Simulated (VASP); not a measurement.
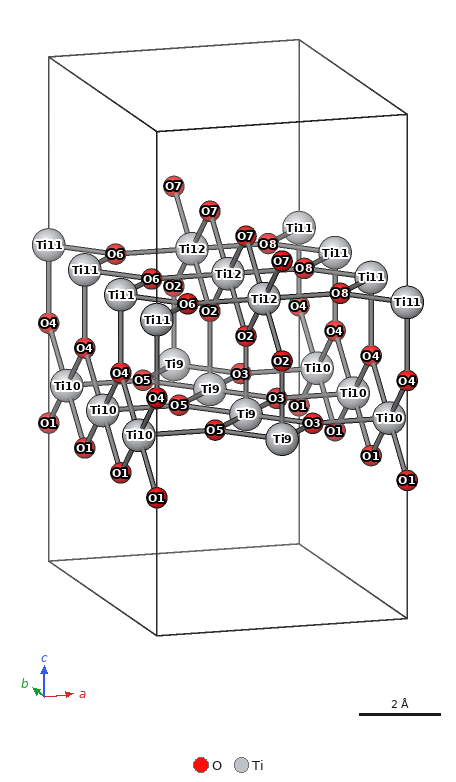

Fig. 1: The structure as given in the input (ball-and-stick view of the 1 × 3 repeat of the cell, with the vacuum cut short, seen slightly off an axis; atoms are numbered from 1 in the order of the input). Near neighbours in the crystal (not all of them lie inside the picture): O has 2 Ti at 1.95 Å; O has 3 Ti at 1.95 to 1.98 Å; Ti has 5 O at 1.95 to 1.98 Å; Ti has 6 O at 1.95 to 1.98 Å.

**TiO₂: workfunction calculation (part 1 of 2)**

The run: workfunction calculation of TiO₂ (slab, 12 atoms in the cell). Method and program: Kohn-Sham DFT of a periodic cell, LDA, VASP PAW LDA potentials, recommended, no spin polarisation (VASP 6.6.1).

The structure derives from an entry of the Crystallography Open Database.

OSZICAR
```
N       E                     dE             d eps       ncg     rms          rms(c)
DAV:   1     0.102834174239E+04    0.10283E+04   -0.39373E+04   788   0.117E+03
DAV:   2     0.838674031482E+01   -0.10200E+04   -0.99414E+03   905   0.425E+02
DAV:   3    -0.133927965590E+03   -0.14231E+03   -0.14166E+03   893   0.169E+02
DAV:   4    -0.146594819077E+03   -0.12667E+02   -0.12650E+02  1096   0.443E+01
DAV:   5    -0.147512794724E+03   -0.91798E+00   -0.91789E+00  1032   0.881E+00    0.417E+01
DAV:   6    -0.117694784229E+03    0.29818E+02   -0.20800E+02  1009   0.949E+01    0.208E+01
DAV:   7    -0.117015010111E+03    0.67977E+00   -0.58415E+01   943   0.408E+01    0.128E+01
DAV:   8    -0.114774995206E+03    0.22400E+01   -0.12258E+01   956   0.223E+01    0.481E+00
DAV:   9    -0.114806476987E+03   -0.31482E-01   -0.25445E+00   888   0.721E+00    0.297E+00
DAV:  10    -0.114729347607E+03    0.77129E-01   -0.38137E-01   980   0.303E+00    0.190E+00
DAV:  11    -0.114750558554E+03   -0.21211E-01   -0.77454E-01  1013   0.421E+00    0.161E+00
DAV:  12    -0.114707041945E+03    0.43517E-01   -0.24969E-01  1056   0.200E+00    0.225E-01
DAV:  13    -0.114709910254E+03   -0.28683E-02   -0.25312E-02   936   0.621E-01    0.237E-01
DAV:  14    -0.114710374083E+03   -0.46383E-03   -0.26433E-03   904   0.286E-01    0.102E-01
DAV:  15    -0.114711593199E+03   -0.12191E-02   -0.31661E-03   944   0.187E-01    0.975E-02
DAV:  16    -0.114712178131E+03   -0.58493E-03   -0.13196E-03   936   0.184E-01    0.385E-02
DAV:  17    -0.114712369683E+03   -0.19155E-03   -0.27181E-04   800   0.806E-02    0.214E-02
DAV:  18    -0.114712801138E+03   -0.43145E-03   -0.10600E-04   783   0.394E-02    0.137E-02
DAV:  19    -0.114713104916E+03   -0.30378E-03   -0.78888E-05   800   0.318E-02    0.165E-02
DAV:  20    -0.114713258140E+03   -0.15322E-03   -0.50156E-05   846   0.276E-02    0.496E-03
DAV:  21    -0.114713300334E+03   -0.42194E-04   -0.48733E-06   656   0.909E-03    0.434E-03
DAV:  22    -0.114713310190E+03   -0.98570E-05   -0.19269E-06   576   0.776E-03    0.140E-03
DAV:  23    -0.114713312610E+03   -0.24195E-05   -0.37380E-07   472   0.347E-03    0.883E-04
DAV:  24    -0.114713312927E+03   -0.31688E-06   -0.21207E-07   440   0.199E-03
   1 F= -.11471331E+03 E0= -.11471331E+03  d E =-.139753E-12
```

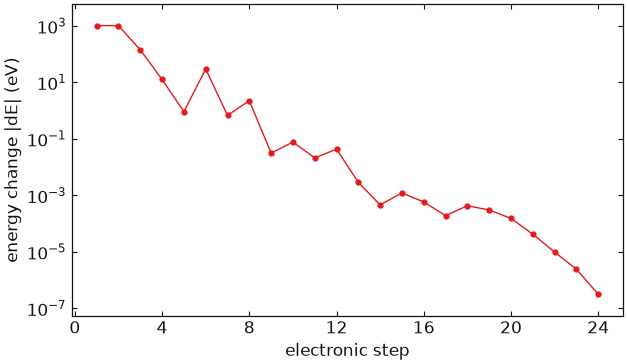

Fig. 2: Convergence of the self-consistent field: energy change |dE| against the electronic step. It takes 24 electronic steps. The density is held fixed in the first few steps, and dE rises again when its update begins.

Parts of OUTCAR
```
EDIFF = 1E-6
   ENCUT = 300
   ISIF = 2
   ISMEAR = 0
   LASPH = True
   LREAL = False
   NELM = 80
   PREC = Accurate

 ion  position               nearest neighbor table
   1  0.000  0.000  0.317-  10 1.95  10 1.95
   2  0.500  0.000  0.523-  12 1.95  12 1.95   9 1.98
   3  0.695  0.500  0.397-   9 1.95   9 1.95  10 1.98
   4  0.000  0.000  0.477-  10 1.95  10 1.95  11 1.98
   5  0.305  0.500  0.397-   9 1.95   9 1.95  10 1.98
   6  0.195  0.500  0.603-  11 1.95  11 1.95  12 1.98
   7  0.500  0.000  0.683-  12 1.95  12 1.95
   8  0.805  0.500  0.603-  11 1.95  11 1.95  12 1.98
   9  0.500  0.000  0.397-   3 1.95   5 1.95   3 1.95   5 1.95   2 1.98
  10  0.000  0.500  0.397-   1 1.95   4 1.95   1 1.95   4 1.95   3 1.98   5 1.98
  11  0.000  0.000  0.603-   6 1.95   8 1.95   6 1.95   8 1.95   4 1.98
  12  0.500  0.500  0.603-   2 1.95   7 1.95   2 1.95   7 1.95   6 1.98   8 1.98

  LATTYP: Found a simple orthorhombic cell.
 ALAT       =     2.9574000000
 B/A-ratio  =     2.1959665656
 C/A-ratio  =     5.3359344022

  Lattice vectors:

 A1 = (   0.0000000000,  -2.9574000000,   0.0000000000)
 A2 = (   6.4943515210,   0.0000000000,   0.0000000000)
 A3 = (   0.0000000000,   0.0000000000,  15.7804924010)

Analysis of symmetry for initial positions (statically):
=====================================================================
 Subroutine PRICEL returns:
 Original cell was already a primitive cell.

 Routine SETGRP: Setting up the symmetry group for a
 simple orthorhombic supercell.

 Subroutine GETGRP returns: Found  8 space group operations
 (whereof  4 operations were pure point group operations)
 out of a pool of  8 trial point group operations.

The static configuration has the point symmetry C_2v.
 The point group associated with its full space group is D_2h.

Analysis of symmetry for dynamics (positions and initial velocities):
=====================================================================
 Subroutine PRICEL returns:
 Original cell was already a primitive cell.

 Routine SETGRP: Setting up the symmetry group for a
 simple orthorhombic supercell.

 Subroutine GETGRP returns: Found  8 space group operations
 (whereof  4 operations were pure point group operations)
 out of a pool of  8 trial point group operations.

The dynamic configuration has the point symmetry C_2v.
 The point group associated with its full space group is D_2h.

 Subroutine INISYM returns: Found  8 space group operations
 (whereof  4 operations are pure point group operations),
 and found     1 'primitive' translations

----------------------------------------------------------------------------------------

                                     Primitive cell

  volume of cell :     303.0864

  direct lattice vectors                    reciprocal lattice vectors
     6.494351521  0.000000000  0.000000000     0.153979962  0.000000000  0.000000000
     0.000000000  2.957400000  0.000000000     0.000000000  0.338134848  0.000000000
     0.000000000  0.000000000 15.780492401     0.000000000  0.000000000  0.063369379

  length of vectors
     6.494351521  2.957400000 15.780492401     0.153979962  0.338134848  0.063369379

  position of ions in fractional coordinates (direct lattice)
     0.000000000  0.000000000  0.316846894
     0.500000000  0.000000000  0.522618404
     0.695040000  0.500000000  0.397114245
     0.000000000  0.000000000  0.477381596
     0.304960000  0.500000000  0.397114245
     0.195040000  0.500000000  0.602885755
     0.500000000  0.000000000  0.683153106
     0.804960000  0.500000000  0.602885755
     0.500000000  0.000000000  0.397114245
     0.000000000  0.500000000  0.397114245
     0.000000000  0.000000000  0.602885755
     0.500000000  0.500000000  0.602885755

  ion indices of the primitive-cell ions
   primitive index   ion index
                 1           1
                 2           2
                 3           3
                 4           4
                 5           5
                 6           6
                 7           7
                 8           8
                 9           9
                10          10
                11          11
                12          12

----------------------------------------------------------------------------------------

 KPOINTS: k-points

Automatic generation of k-mesh.
 Grid dimensions read from file:
 generate k-points for:    2    4    1

 Generating k-lattice:

  Cartesian coordinates                     Fractional coordinates (reciprocal lattice)
     0.076989981  0.000000000  0.000000000     0.500000000  0.000000000  0.000000000
     0.000000000  0.084533712  0.000000000     0.000000000  0.250000000  0.000000000
     0.000000000  0.000000000  0.063369379     0.000000000  0.000000000  1.000000000

  Length of vectors
     0.076989981  0.084533712  0.063369379

  Shift w.r.t. Gamma in fractional coordinates (k-lattice)
     0.000000000  0.000000000  0.000000000

 Subroutine IBZKPT returns following result:
 ===========================================

 Found      6 irreducible k-points:

 Following reciprocal coordinates:
            Coordinates               Weight
  0.000000  0.000000  0.000000      1.000000
  0.500000  0.000000  0.000000      1.000000
  0.000000  0.250000  0.000000      2.000000
  0.500000  0.250000  0.000000      2.000000
  0.000000  0.500000  0.000000      1.000000
  0.500000  0.500000  0.000000      1.000000
   k-points           NKPTS =      6   k-points in BZ     NKDIM =      6   number of bands    NBANDS=     57
   number of dos      NEDOS =    301   number of ions     NIONS =     12
   total plane-waves  NPLWV =  64800
   dimension x,y,z NGX =    40 NGY =   18 NGZ =   90
   dimension x,y,z NGXF=    80 NGYF=   36 NGZF=  180
   ions per type =               8   4
   NGX,Y,Z   is equivalent  to a cutoff of  10.24, 10.12,  9.48 a.u.
   NGXF,Y,Z  is equivalent  to a cutoff of  20.48, 20.24, 18.96 a.u.
 SYSTEM =  unknown system
   PREC   = accura    normal or accurate (medium, high low for compatibility)
   ISTART =      0    job   : 0-new  1-cont  2-samecut
   ICHARG =      2    charge: 1-file 2-atom 10-const
   ISPIN  =      1    spin polarized calculation?
   LNONCOLLINEAR =      F non collinear calculations
   LSORBIT =      F    spin-orbit coupling
   LASPH  =      T    aspherical Exc in radial PAW
   ENCUT  =  300.0 eV  22.05 Ry    4.70 a.u.   9.17  4.18 22.29*2*pi/ulx,y,z
   NELM   =     80;   NELMIN=  2; NELMDL= -5     # of ELM steps
   EDIFF  = 0.1E-05   stopping-criterion for ELM
   LREAL  =      F    real-space projection
   EDIFFG = 0.1E-04   stopping-criterion for IOM
   NSW    =      0    number of steps for IOM
   IBRION =     -1    ionic relax: 0-MD 1-quasi-New 2-CG
   NFREE  =      0    steps in history (QN), initial steepest desc. (CG)
   ISIF   =      2    stress and relaxation
   ISYM   =      2    0-nonsym 1-usesym 2-fastsym
   POTIM  = 0.5000    time-step for ionic-motion
   TEBEG  =    0.0;   TEEND  =   0.0 temperature during run
   PSTRESS=    0.0 pullay stress
   NELECT =      96.0000    total number of electrons
   NUPDOWN=      -1.0000    fix difference up-down
   EMIN   =  10.00;   EMAX   =-10.00  energy-range for DOS
   EFERMI =   0.00;   METHOD = LEGACY
   ISMEAR =     0;   SIGMA  =   0.05  broadening in eV -4-tet -1-fermi 0-gaus
   EFERMI_NEDOS =   21; number of points for ismear=-14 and -15
   IALGO  =     38    algorithm
   IMIX   =      4    mixing-type and parameters
     AMIX     =   0.40;   BMIX     =  1.00
     AMIX_MAG =   1.60;   BMIX_MAG =  1.00
  volume/ion in A,a.u.               =      25.26       170.44
  Fermi-wavevector in a.u.,A,eV,Ry     =   1.115946  2.108832 16.943812  1.245335
  Thomas-Fermi vector in A             =   2.252555
   LORBIT       =      0    0 simple, 1 ext, 2 COOP (PROOUT), +10 PAW based schemes
   GGA     = CA    functional components
   LHFCALC =     F    Hartree Fock is set to
   AEXX    =    0.0000 exact exchange contribution
   IVDW    =     0    specifies the selected vdW correction
   LEPSILON=     F    determine dielectric tensor
   LRPA    =     F    only Hartree local field effects (RPA)
 non-spin polarized calculation
 Gauss-broadening in eV      SIGMA  =   0.05
  energy-cutoff  :      300.00
  volume of cell :      303.09
 maximum number of plane-waves:      3592
 NGX is ok and might be reduce to    40
   NGX = 19   NGY =  9   NGZ = 45

 dipolmoment           0.000000      0.000000     -0.000000 electrons x Angstroem

 number of electron      95.9999889 magnetization

 dipolmoment           0.000000      0.000000      0.000000 electrons x Angstroem

 Free energy of the ion-electron system (eV)
  ---------------------------------------------------
  ext. energy  EPLUGINS =         0.00000000
  ---------------------------------------------------
  free energy    TOTEN  =      -114.71331293 eV

  energy without entropy =     -114.71331293  energy(sigma->0) =     -114.71331293

 E-fermi :  -2.1323     XC(G=0):  -5.8266     alpha+bet : -5.6369

 val. band max:       -2.3770462291   @ k =   0.0000   0.0000   0.0000
 cond. band min:      -0.8790451620   @ k =   0.0000   0.0000   0.0000
 fundamental gap:      1.4980010671
 Fermi energy:        -2.1323455314

 k-point     1 :       0.0000    0.0000    0.0000
  band No.  band energies     occupation
      1     -59.1009      2.00000
      2     -59.1008      2.00000
      3     -57.8596      2.00000
      4     -57.8596      2.00000
      5     -35.7599      2.00000
      6     -35.7583      2.00000
      7     -35.7571      2.00000
      8     -35.7551      2.00000
      9     -35.5811      2.00000
     10     -35.5809      2.00000
     11     -34.6264      2.00000
     12     -34.6260      2.00000
     13     -34.5248      2.00000
     14     -34.5246      2.00000
     15     -34.3052      2.00000
     16     -34.3052      2.00000
     17     -20.4031      2.00000
     18     -20.1709      2.00000
     19     -19.2961      2.00000
     20     -19.2003      2.00000
     21     -18.9454      2.00000
     22     -18.8796      2.00000
     23     -17.3369      2.00000
     24     -17.3070      2.00000
     25      -8.3366      2.00000
     26      -8.2962      2.00000
     27      -7.0979      2.00000
     28      -6.9797      2.00000
     29      -6.9568      2.00000
     30      -6.7312      2.00000
     31      -6.6876      2.00000
     32      -5.7568      2.00000
     33      -5.6454      2.00000
     34      -5.6238      2.00000
     35      -5.1981      2.00000
     36      -5.0780      2.00000
     37      -4.8424      2.00000
     38      -4.7767      2.00000
     39      -4.2387      2.00000
     40      -4.1224      2.00000
     41      -3.9045      2.00000
     42      -3.3028      2.00000
     43      -3.2423      2.00000
     44      -3.1600      2.00000
     45      -2.7958      2.00000
     46      -2.6675      2.00000
     47      -2.5068      2.00000
     48      -2.3770      2.00000
     49      -0.8790      0.00000
     50      -0.8556      0.00000
     51      -0.3106      0.00000
     52      -0.2973      0.00000
     53       0.0625      0.00000
     54       0.3342      0.00000
     55       0.4169      0.00000
     56       0.5172      0.00000
     57       0.5263      0.00000
```

The VASP run behind this needed 46 s of wall time on 2 MPI ranks of Intel Xeon Platinum 8375C (Ice Lake). Launch command: `mpirun -np 2 vasp_std > vasp.out`. The host was shared, so the time is rough.
